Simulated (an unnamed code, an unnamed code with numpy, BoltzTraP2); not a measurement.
# BaO: |S| of electrons against n = N_ionised, fitted and tested on a withheld row

System: BaO, 2 Ba and 2 O in the cell, space group P6_3/mmc. Cell as run: a = 3.703, b = 3.703, c = 6.472 Å, angles 90.0, 90.0, 120.0°, 4 atoms. From the study “What limits the mobility in BaO”.

Method: DFT LDA, scalar-relativistic, plane waves, PAW (unnamed code). Settings shared by all rows: cutoff 420 eV. The relaxation-time mobilities include in-scattering, computed again from the inputs after a first pass without it. The continuum model cannot tell whether a carrier traps itself on a few atoms, as holes do in many halides and oxides. Two models stand side by side: the polaron model dresses the carrier and counts polar modes alone, while the relaxation-time model keeps the bare mass and adds acoustic and impurity scattering, so their mobilities need not agree. Hellwarth's formula also reads low where kT is well under the phonon energy, by about 3kT/2ħω. These are closed-form models on parabolic, isotropic bands, good for trends.

Parabolic valleys; elastic rates added, polar scattering with in-scattering (Rode's ladder).

The table, with one value held back:

| n = N_ionised (cm⁻³) | \|S\| of electrons (μV/K) |
| --- | --- |
| 1.000e15 | ? |
| 1.000e16 | 854 |
| 1.000e17 | 657 |
| 1.000e18 | 461 |
| 1.000e19 | 270 |
| 1.000e20 | 115 |

What |S| of electrons should the row at n = N_ionised = 1.000e15 cm⁻³ hold? Fit a suitable law to the other rows.

**Law.** For a non-degenerate semiconductor the Seebeck coefficient moves by (k/e) ln 10 = 198 μV/K for each decade of carriers, a straight line in log10 n. Only rows with |S| over 200 μV/K (a picked bound, near the onset of degeneracy) and past any maximum of |S| are used. In symbols, S = c0 + c1 log10 n, with |S| of electrons in μV/K.

**Fit.** Least squares on 4 rows: the means are 17.5 for log10 n and 560.5 for the value; the sums about the means are Sxx = 5 and Sxy = -974. So c1 = Sxy/Sxx = -194.8 and c0 = 560.5 − c1 × 17.5 = 3969.5.

```
n = N_ionised (cm⁻³)  log10 n  computed    fit  computed − fit
            1.000e16       16       854  852.7             1.3
            1.000e17       17       657  657.9            -0.9
            1.000e18       18       461  463.1            -2.1
            1.000e19       19       270  268.3             1.7
```

The slope is -195 μV/K a decade, 98 % of the non-degenerate 198.

**Prediction.** At n = N_ionised = 1.000e15 cm⁻³, log10 n = 15, so the law predicts 1047.5 μV/K. The computed value is 1053 μV/K, 5.5 above the prediction (0.5 % of it). The row lies beyond the fitted rows, so this is an extrapolation. The miss is 3.5 times the rms residual of the fit, 1.6.

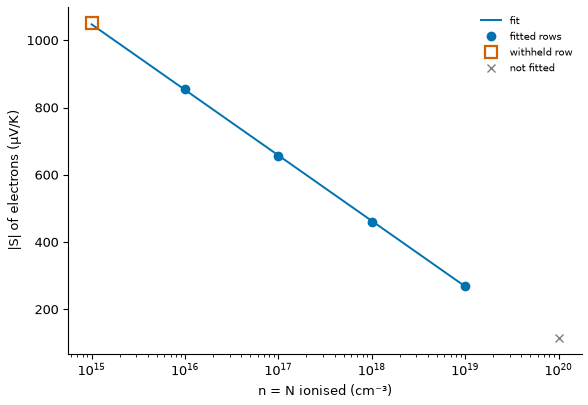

The rows, the fitted law and the withheld row.

Measured cost of this study's runs, whether or not they are used above (LDA, BaO, 4 atoms), all on 2 threads of Arm Neoverse V2, shared host:

| program | run | k-mesh | cutoff | dense mesh | runs | wall time |
| --- | --- | --- | --- | --- | --- | --- |
| unnamed code | SCF | 6×6×4 | 420 eV | – | 1 | 1.5 s |
| unnamed code | cell relaxation | 9×9×4 | 420 eV | – | 3 | 3.4 to 12 s each |
| unnamed code | SCF | 9×9×4 | 420 eV | – | 5 | 1.8 to 6.3 s each |
| unnamed code | SCF, dense-mesh levels and bands, from a saved state | 9×9×4 | 420 eV | 18×18×10 | 1 | 12 s |
| unnamed code | SCF and states at listed k-points, from a saved state | 9×9×4 | 420 eV | – | 1 | 9 s |
| BoltzTraP2 | BoltzTraP2 interpolation and integration | – | – | 18×18×10 | 1 | 5.4 s |
| unnamed code | SCF and states at listed k-points | 9×9×4 | 420 eV | – | 4 | 2.2 to 2.4 s each |
| unnamed code | relaxation of atoms and states at listed k-points | 9×9×4 | 420 eV | – | 2 | 4.4 to 7.4 s each |
| unnamed code | DFPT phonons | 9×9×4 | 420 eV | – | 1 | 83 s |

[Launcher and loader lines and one remark on files are left out of these logs.]

[Logs are printed without paths, hosts, clocks, repeated set-up lines and the standing remarks that a program may print on its own settings, such as how far it seeks lower states.]

[Hosts, paths, dates, database ids (printed as entryN), source tags and the programs' standing remarks are cut or masked in the printed files.]
